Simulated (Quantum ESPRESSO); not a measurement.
# RbCl (Fm-3m): phonons by level of theory, part 2 of 4

Wanted: the same phonon run on RbCl (Fm-3m) at several levels.

Quantum ESPRESSO 7.5; DFT LDA, scalar-relativistic, plane waves, PseudoDojo norm-conserving pseudopotentials.

So far. Step 2 (A probe with smearing): A gap of 4.6 eV opens on this mesh, so the crystal is taken as an insulator; the start stands at -1.4 GPa. Step 4 (Ground state): The cell stands at -0.025 GPa, close enough for phonons.

The database entry behind the starting cell differs from later determinations by our own check (about 0.5 % short), so it need not match the best structure at ambient conditions.

### 5. Linear response at Γ

At q = 0 one unit cell holds all displacements; symmetry groups them into irreducible representations that are solved one by one. The response to a field gives ε∞ and the Born charges, which polar modes need.

ph.in

```
phonons
&inputph
   prefix = 'x'
   outdir = './tmp'
   fildyn = 'g.dyn'
   tr2_ph = 1.0d-18
   epsil = .true.
/
0.000000000000 0.000000000000 0.000000000000
```

On the command line:

```console
$ OMP_NUM_THREADS=1 mpirun -n 4 ph.x -nk 4 -in ph.in > ph.out
```

Log:

```text
[banners, grids, parts of the stress and lines that vanish by symmetry left out]
[banner, memory and clock lines left out]
Program PHONON v.7.5

     ./tmp/x.save/

     IMPORTANT: XC functional enforced from input :
     Exchange-correlation= PW
                           (   1   4   0   0   0   0   0)
     Any further DFT definition will be discarded
     Please, verify this is what you really want

     G-vector sticks info

     Reading collected, re-writing distributed wavefunctions in ./tmp/

     Number and degeneracy of irreps per q-point
       N         xq(1)         xq(2)         xq(3)   N irreps
       1   0.000000000   0.000000000   0.000000000       2
        3   3

     Calculation of q =    0.0000000   0.0000000   0.0000000

     phonons

     bravais-lattice index     =            0
     lattice parameter (alat)  =       8.5221  a.u.
     unit-cell volume          =     437.6531 (a.u.)^3
     number of atoms/cell      =            2
     number of atomic types    =            2
     kinetic-energy cut-off    =      56.0000  Ry
     charge density cut-off    =     224.0000  Ry
     convergence threshold     =      1.0E-18
     beta                      =       0.7000
     number of iterations used =            4
     Exchange-correlation= PW
                           (   1   4   0   0   0   0   0)

     celldm(1)=    8.52213  celldm(2)=    0.00000  celldm(3)=    0.00000
     celldm(4)=    0.00000  celldm(5)=    0.00000  celldm(6)=    0.00000

     crystal axes: (cart. coord. in units of alat)
               a(1) = (  0.0000  0.7071  0.7071 )
               a(2) = (  0.7071  0.0000  0.7071 )
               a(3) = (  0.7071  0.7071  0.0000 )

     reciprocal axes: (cart. coord. in units 2 pi/alat)
               b(1) = ( -0.7071  0.7071  0.7071 )
               b(2) = (  0.7071 -0.7071  0.7071 )
               b(3) = (  0.7071  0.7071 -0.7071 )

     Atoms inside the unit cell:

     Cartesian axes

     site n.  atom      mass           positions (alat units)
        1  Rb     85.4678   tau(    1) = (    0.00000    0.00000    0.00000  )
        2  Cl     35.4500   tau(    2) = (    0.70711    0.70711    0.70711  )

     Computing dynamical matrix for
                    q = (   0.0000000   0.0000000   0.0000000 )

     49 Sym.Ops. (with q -> -q+G )

     G cutoff =  412.0832  (  24933 G-vectors)     FFT grid: ( 45, 45, 45)
     number of k points=    16
                       cart. coord. in units 2pi/alat
        k(    1) = (   0.0000000   0.0000000   0.0000000), wk =   0.0092593
        k(    2) = (   0.1178511   0.1178511  -0.1178511), wk =   0.0740741
        k(    3) = (   0.2357023   0.2357023  -0.2357023), wk =   0.0740741
        [... further k-points left out ...]

     PseudoPot. # 1 for Rb read from file:
     ./pseudo/Rb.upf
     Pseudo is Norm-conserving + core correction, Zval =  9.0
     Using radial grid of 2226 points,  6 beta functions with:
                l(1) =   0
                l(2) =   0
                l(3) =   1
                l(4) =   1
                l(5) =   2
                l(6) =   2

     PseudoPot. # 2 for Cl read from file:
     ./pseudo/Cl.upf
     Pseudo is Norm-conserving + core correction, Zval =  7.0
     Using radial grid of 1016 points,  6 beta functions with:
                l(1) =   0
                l(2) =   0
                l(3) =   1
                l(4) =   1
                l(5) =   2
                l(6) =   2

     Mode symmetry, O_h (m-3m)  point group:

     Electric field:
     Dielectric constant
     Born effective charges as d Force / d E

     Atomic displacements:
     There are    2 irreducible representations

     Representation     1      3 modes -  To be done

     Representation     2      3 modes -  To be done

     Alpha used in Ewald sum =   2.2000

     Electric Fields Calculation

      iter #   1   av.it.:   5.8
      thresh= 1.000E-02 alpha_mix =  0.700 |ddv_scf|^2 =  9.871E-08

      iter #   2   av.it.:  11.4
      thresh= 3.142E-05 alpha_mix =  0.700 |ddv_scf|^2 =  1.265E-08

      iter #   3   av.it.:  11.0
      thresh= 1.125E-05 alpha_mix =  0.700 |ddv_scf|^2 =  2.066E-10

      iter #   4   av.it.:  10.9
      thresh= 1.438E-06 alpha_mix =  0.700 |ddv_scf|^2 =  1.251E-11

      iter #   5   av.it.:  10.7
      thresh= 3.537E-07 alpha_mix =  0.700 |ddv_scf|^2 =  3.533E-13

      iter #   6   av.it.:  10.6
      thresh= 5.944E-08 alpha_mix =  0.700 |ddv_scf|^2 =  4.569E-16

      iter #   7   av.it.:  10.7
      thresh= 2.137E-09 alpha_mix =  0.700 |ddv_scf|^2 =  1.797E-17

      iter #   8   av.it.:  10.8
      thresh= 4.239E-10 alpha_mix =  0.700 |ddv_scf|^2 =  9.052E-20

     End of electric fields calculation

          Dielectric constant in cartesian axis

          (       2.521145126      -0.000000000      -0.000000000 )
          (      -0.000000000       2.521145126      -0.000000000 )
          (      -0.000000000      -0.000000000       2.521145126 )

          Effective charges (d Force / dE) in cartesian axis without acoustic sum rule applied (asr)

           atom    1  Rb    Mean Z*:        1.15819
      Ex  (        1.15819       -0.00000        0.00000 )
      Ey  (       -0.00000        1.15819        0.00000 )
      Ez  (        0.00000        0.00000        1.15819 )
           atom    2  Cl    Mean Z*:       -1.15874
      Ex  (       -1.15874       -0.00000        0.00000 )
      Ey  (        0.00000       -1.15874        0.00000 )
      Ez  (        0.00000        0.00000       -1.15874 )

          Effective charges Sum: Mean:       -0.00054
             -0.00054       -0.00000        0.00000
             -0.00000       -0.00054        0.00000
              0.00000        0.00000       -0.00054

          Effective charges (d Force / dE) in cartesian axis with asr applied:
           atom    1  Rb    Mean Z*:        1.15846
      E*x (        1.15846       -0.00000        0.00000 )
      E*y (       -0.00000        1.15846       -0.00000 )
      E*z (        0.00000        0.00000        1.15846 )
           atom    2  Cl    Mean Z*:       -1.15846
      E*x (       -1.15846        0.00000       -0.00000 )
      E*y (        0.00000       -1.15846        0.00000 )
      E*z (       -0.00000       -0.00000       -1.15846 )

     Representation #   1 modes #   1   2   3

     Self-consistent Calculation

      iter #   1   av.it.:   5.9
      thresh= 1.000E-02 alpha_mix =  0.700 |ddv_scf|^2 =  2.360E-07

      iter #   2   av.it.:  11.1
      thresh= 4.858E-05 alpha_mix =  0.700 |ddv_scf|^2 =  4.381E-08

      iter #   3   av.it.:  10.9
      thresh= 2.093E-05 alpha_mix =  0.700 |ddv_scf|^2 =  2.852E-10

      iter #   4   av.it.:  11.1
      thresh= 1.689E-06 alpha_mix =  0.700 |ddv_scf|^2 =  5.582E-12

      iter #   5   av.it.:  11.2
      thresh= 2.363E-07 alpha_mix =  0.700 |ddv_scf|^2 =  3.263E-13

      iter #   6   av.it.:  11.0
      thresh= 5.712E-08 alpha_mix =  0.700 |ddv_scf|^2 =  3.825E-16

[...]
End of self-consistent calculation

     Convergence has been achieved

     Representation #   2 modes #   4   5   6

     Self-consistent Calculation

[...]
iter #   2   av.it.:  11.5
      thresh= 5.220E-05 alpha_mix =  0.700 |ddv_scf|^2 =  3.209E-08

      iter #   3   av.it.:  11.1
      thresh= 1.791E-05 alpha_mix =  0.700 |ddv_scf|^2 =  4.720E-10

      iter #   4   av.it.:  11.4
      thresh= 2.173E-06 alpha_mix =  0.700 |ddv_scf|^2 =  2.155E-11

      iter #   5   av.it.:  11.8
      thresh= 4.643E-07 alpha_mix =  0.700 |ddv_scf|^2 =  1.887E-13

      iter #   6   av.it.:  11.0
      thresh= 4.344E-08 alpha_mix =  0.700 |ddv_scf|^2 =  6.349E-16

      iter #   7   av.it.:  11.0
      thresh= 2.520E-09 alpha_mix =  0.700 |ddv_scf|^2 =  2.532E-17

      iter #   8   av.it.:  11.5
      thresh= 5.032E-10 alpha_mix =  0.700 |ddv_scf|^2 =  8.466E-20

     End of self-consistent calculation

     Convergence has been achieved

     Number of q in the star =    1
     List of q in the star:
          1   0.000000000   0.000000000   0.000000000

          Dielectric constant in cartesian axis

          (       2.521145126      -0.000000000      -0.000000000 )
          (      -0.000000000       2.521145126      -0.000000000 )
          (      -0.000000000      -0.000000000       2.521145126 )

          Effective charges (d Force / dE) in cartesian axis without acoustic sum rule applied (asr)

           atom    1  Rb    Mean Z*:        1.15819
      Ex  (        1.15819       -0.00000        0.00000 )
      Ey  (       -0.00000        1.15819        0.00000 )
      Ez  (        0.00000        0.00000        1.15819 )
           atom    2  Cl    Mean Z*:       -1.15874
      Ex  (       -1.15874       -0.00000        0.00000 )
      Ey  (        0.00000       -1.15874        0.00000 )
      Ez  (        0.00000        0.00000       -1.15874 )

          Effective charges Sum: Mean:       -0.00054
             -0.00054       -0.00000        0.00000
             -0.00000       -0.00054        0.00000
              0.00000        0.00000       -0.00054

          Effective charges (d Force / dE) in cartesian axis with asr applied:
           atom    1  Rb    Mean Z*:        1.15846
      E*x (        1.15846       -0.00000        0.00000 )
      E*y (       -0.00000        1.15846       -0.00000 )
      E*z (        0.00000        0.00000        1.15846 )
           atom    2  Cl    Mean Z*:       -1.15846
      E*x (       -1.15846        0.00000       -0.00000 )
      E*y (        0.00000       -1.15846        0.00000 )
      E*z (       -0.00000       -0.00000       -1.15846 )

     Diagonalizing the dynamical matrix

     q = (    0.000000000   0.000000000   0.000000000 )

 **************************************************************************
     freq (    1) =      -0.014438 [THz] =      -0.481600 [cm-1]
     freq (    2) =      -0.014438 [THz] =      -0.481600 [cm-1]
     freq (    3) =      -0.014438 [THz] =      -0.481600 [cm-1]
     freq (    4) =       3.955050 [THz] =     131.926278 [cm-1]
     freq (    5) =       3.955050 [THz] =     131.926278 [cm-1]
     freq (    6) =       3.955050 [THz] =     131.926278 [cm-1]
 **************************************************************************

     Mode symmetry, O_h (m-3m)  point group:

     freq (   1-   3) =         -0.5  [cm-1]   --> T_1u G_15  G_4- I
     freq (   4-   6) =        131.9  [cm-1]   --> T_1u G_15  G_4- I
```

It took 77 s on 4 MPI ranks of Intel Xeon at 2.70GHz, shared host; 5.1 min of CPU time.

Numbers from this step:

* miss of the charge sum rule: 5.50e-4 e
* largest acoustic frequency at the zone centre before the sum rule: -0.48 cm⁻¹
* highest optical zone-centre mode (no LO-TO term): 131.9 cm⁻¹
* lowest optical zone-centre mode: 131.9 cm⁻¹
* mean high-frequency dielectric constant: 2.521
* largest Born charge in size (third of the trace): 1.159 e

Born charge (rows field, columns displacement), before the sum rule (e), principal values of the symmetric part by kind of site:

```
atom  atoms with these values    low  middle   high   mean
 Rb1                        1   1.16    1.16   1.16   1.16
 Cl2                        1  -1.16   -1.16  -1.16  -1.16
```

In full for Rb1:

```
1.16 0.00 0.00
0.00 1.16 0.00
0.00 0.00 1.16
```

High-frequency dielectric tensor:

```
2.52 0.00 0.00
0.00 2.52 0.00
0.00 0.00 2.52
```

The acoustic modes at Γ come out as far as 0.5 cm⁻¹ from zero, where they should vanish, a small numerical error; the Born charges miss their sum rule by 5.5e-4 e, which is good.

### 6. Zone-centre analysis

A rigid shift of the crystal must cost nothing, but grids and finite bases break this; the acoustic sum rule is imposed before the matrix is diagonalised again. With Born charges the intensities follow, and the static dielectric tensor.

dynmat.in

```
&input
   fildyn = 'g.dyn'
   asr = 'simple'
   fileig = 'dynmat.eig'
   lperm = .true.
/
```

On the command line:

```console
$ dynmat.x -in dynmat.in > dynmat.out
```

Log:

```text
[banner, memory and clock lines left out]
Program DYNMAT v.7.5

     Reading Dynamical Matrix from file g.dyn
     ...Force constants read
     ...epsilon and Z* read
     A direction for q was not specified:TO-LO splitting will be absent

     Polarizability (A^3 units)
     multiply by 0.663549 for Clausius-Mossotti correction
         7.850443   -0.000000   -0.000000
        -0.000000    7.850443   -0.000000
        -0.000000   -0.000000    7.850443

     IR activities are in (D/A)^2/amu units

# mode   [cm-1]    [THz]      IR
    1     -0.00   -0.0000    0.0000
    2     -0.00   -0.0000    0.0000
    3     -0.00   -0.0000    0.0000
    4    131.93    3.9551    1.2357
    5    131.93    3.9551    1.2357
    6    131.93    3.9551    1.2357

Electronic dielectric permittivity tensor (relative, adimensional)
         2.521145   -0.000000   -0.000000
        -0.000000    2.521145   -0.000000
        -0.000000   -0.000000    2.521145

 ... with zone-center polar mode contributions
         4.855949   -0.000000    0.000000
        -0.000000    4.855949    0.000000
         0.000000    0.000000    4.855949
```

Wall time 0.67 s (1 thread).

This step gave:

```yaml
mean_static_dielectric_constant: 4.856
```

Unit eigenvectors of the mass-weighted matrix after the sum rule; no LO-TO term. The modes at Γ (shares of kinetic energy by element, %):

| mode | frequency (cm⁻¹) | symmetry | Rb % | Cl % |
| --- | --- | --- | --- | --- |
| 1 | 0.0 | acoustic | 71 | 29 |
| 2 | 0.0 | acoustic | 71 | 29 |
| 3 | 0.0 | acoustic | 71 | 29 |
| 4 | 131.9 | T1u | 29 | 71 |
| 5 | 131.9 | T1u | 29 | 71 |
| 6 | 131.9 | T1u | 29 | 71 |

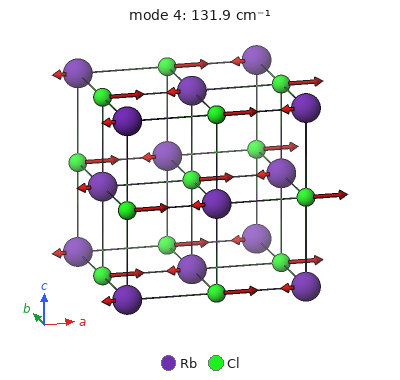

Displacement patterns of mode 4 at Γ; arrows are exaggerated. Some periodic images of atoms are drawn too.

Degenerate modes summed, no LO-TO term. Lines of the infrared spectrum (strongest = 100):

```
position (cm⁻¹)  lines merged  label  IR intensity, relative
            132             3    T1u                     100
```

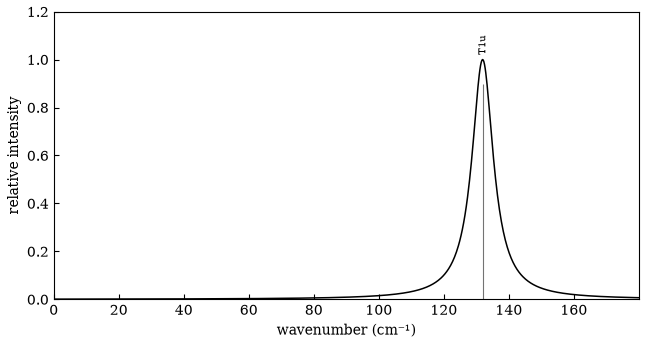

The infrared spectrum, broadened with Lorentzians of width 8 cm⁻¹; bars mark the lines.

Static dielectric tensor (ions relaxed, fixed cell):

```
4.86 0.00 0.00
0.00 4.86 0.00
0.00 0.00 4.86
```

The rule moves no optical mode by more than 0.1 cm⁻¹.

### 7. The LO-TO splitting (1 0 0)

A longitudinal polar mode sets up a macroscopic field that stiffens it; the term hangs on the direction from which q goes to zero.

dynmat.in

```
&input
   fildyn = 'g.dyn'
   asr = 'simple'
   fileig = 'dynmat.eig'
   q(1) = 1.0
   q(2) = 0.0
   q(3) = 0.0
/
```

On the command line:

```console
$ dynmat.x -in dynmat.in > dynmat.out
```

Log:

```text
[banner, memory and clock lines left out]
Program DYNMAT v.7.5

     Reading Dynamical Matrix from file g.dyn
     ...Force constants read
     ...epsilon and Z* read

     Polarizability (A^3 units)
     multiply by 0.663549 for Clausius-Mossotti correction
         7.850443   -0.000000   -0.000000
        -0.000000    7.850443   -0.000000
        -0.000000   -0.000000    7.850443

     IR activities are in (D/A)^2/amu units

# mode   [cm-1]    [THz]      IR
    1     -0.00   -0.0000    0.0000
    2     -0.00   -0.0000    0.0000
    3     -0.00   -0.0000    0.0000
    4    131.93    3.9551    1.2357
    5    131.93    3.9551    1.2357
    6    183.09    5.4890    1.2357
```

Wall time 0.72 s (1 thread).

Numbers from this step:

```
highest mode moved by the LO-TO term : 183.1 cm⁻¹
```

Zone-centre frequencies as printed; negative means imaginary. Modes:

```
mode  frequency (cm⁻¹)
   1                 0
   2                 0
   3                 0
   4             131.9
   5             131.9
   6             183.1
```

The field moves one mode, from 132 to 183 cm⁻¹; the others stay.

### 8. Relaxation, PBE, PseudoDojo NC

Each level has its own equilibrium cell, and frequencies belong to that cell.

The potential files change with the level, under the same file names as before.

This step: DFT PBE, scalar-relativistic, plane waves, PseudoDojo norm-conserving pseudopotentials (Quantum ESPRESSO 7.5).

relax.in

```
&control
   calculation = 'vc-relax'
   prefix = 'x'
   outdir = './tmp'
   pseudo_dir = './pseudo'
   tprnfor = .true.
   tstress = .true.
   forc_conv_thr = 2.0d-05
   etot_conv_thr = 1.0d-07
   nstep = 40
/
&system
   ibrav = 0
   nat = 2
   ntyp = 2
   ecutwfc = 70
   occupations = 'fixed'
   nbnd = 10
/
&electrons
   conv_thr = 1.0d-11
   mixing_beta = 0.7
   electron_maxstep = 100
/
&ions
/
&cell
   press_conv_thr = 0.2
/
ATOMIC_SPECIES
 Rb     85.4678  Rb.upf
 Cl     35.4500  Cl.upf
CELL_PARAMETERS angstrom
     0.000000000    3.188852717    3.188852717
     3.188852717    0.000000000    3.188852717
     3.188852717    3.188852717    0.000000000
ATOMIC_POSITIONS crystal
 Rb     0.000000000   0.000000000   0.000000000
 Cl     0.500000000   0.500000000   0.500000000
K_POINTS automatic
 6 6 6 0 0 0
```

On the command line:

```console
$ OMP_NUM_THREADS=1 mpirun -n 4 pw.x -nk 4 -in relax.in > relax.out
```

Log:

```text
[banners, grids, parts of the stress and lines that vanish by symmetry left out]
[banner, memory and clock lines left out]
Program PWSCF v.7.5

[...]
kinetic-energy cutoff     =      70.0000  Ry
     charge density cutoff     =     280.0000  Ry
     scf convergence threshold =      1.0E-11
[...]
energy convergence thresh.=      1.0E-07
     force convergence thresh. =      2.0E-05
     press convergence thresh. =      2.0E-01
     Exchange-correlation= PBE
                           (   1   4   3   4   0   0   0)
[...]
48 Sym. Ops., with inversion, found
[...]
number of k points=    16
[...]
End of self-consistent calculation
[...]
highest occupied, lowest unoccupied level (ev):     1.7231    7.0431
!    total energy              =     -87.08639012 Ry
[...]
convergence has been achieved in  10 iterations
[...]
kinetic-energy cutoff     =      70.0000  Ry
     charge density cutoff     =     280.0000  Ry
     scf convergence threshold =      1.0E-13
[...]
press convergence thresh. =      2.0E-01
     Exchange-correlation= PBE
                           (   1   4   3   4   0   0   0)
[...]
48 Sym. Ops., with inversion, found
[...]
number of k points=    16
[...]
c_bands:  1 eigenvalues not converged
[...]
End of self-consistent calculation
[...]
highest occupied, lowest unoccupied level (ev):     0.7172    5.5555
!    total energy              =     -87.09248206 Ry
[...]
convergence has been achieved in  10 iterations
[...]
atom    1 type  1   force =    -0.00000000    0.00000000    0.00000000
     atom    2 type  2   force =    -0.00000000    0.00000000    0.00000000
     Total force =     0.000000     Total SCF correction =     0.000000
[...]
total   stress  (Ry/bohr**3)                   (kbar)     P=        0.04
[...]
XML data file, charge density, pseudopotentials, collected wavefunctions
```

It took 43 s on 4 MPI ranks; 2.8 min of CPU time.

Relaxation path:

| step | energy less that of the first step (eV) | largest force (eV/Å) | pressure (GPa) | volume (Å³) |
| --- | --- | --- | --- | --- |
| 1 | 0.0000 | 0.0000 | 3.00 | 64.85 |
| 2 | -0.0174 | 0.0000 | 2.59 | 65.85 |
| 3 | -0.0338 | 0.0000 | 2.17 | 66.96 |
| 4 | -0.0535 | 0.0000 | 1.59 | 68.64 |
| 5 | -0.0730 | 0.0000 | 0.86 | 71.22 |
| 6 | -0.0825 | 0.0000 | 0.12 | 74.46 |
| 7 | -0.0827 | 0.0000 | 0.01 | 75.01 |
| 8 | -0.0827 | 0.0000 | 0.00 | 75.07 |
| 9 | -0.0827 | 0.0000 | 0.00 | 75.07 |
| 10 | -0.0829 | 0.0000 | 0.00 | 75.07 |

```csv
"conventional cell, symmetrised",before,after,change
a (Å),6.378,6.697,+5.0 %
b (Å),6.378,6.697,+5.0 %
c (Å),6.378,6.697,+5.0 %
volume (Å³/atom),32.43,37.54,+15.8 %
```

The relaxed structure:

```xyz
2
Lattice="0.0000 3.3483 3.3483 3.3483 0.0000 3.3483 3.3483 3.3483 0.0000" Properties=species:S:1:pos:R:3 pbc="T T T"
Rb    0.0000    0.0000    0.0000
Cl    3.3483    3.3483    3.3483
```

Read from the output:

| Quantity | Value |
| --- | --- |
| volume per atom | 37.54 Å³ |
| pressure | 0.004 GPa |
| gap on the k-mesh | 4.838 eV |

The volume changes by +15.8 % from the cell with which this run began.

(Continued in part 3 of 4.)

[Host names and launcher messages were left out of these logs when they were recorded.]

[Logs are printed without paths, hosts, clocks, repeated set-up lines and the standing remarks that a program may print on its own settings, such as how far it seeks lower states.]

[Hosts, paths, dates, database ids (printed as entryN), source tags and the programs' standing remarks are cut or masked in the printed files.]
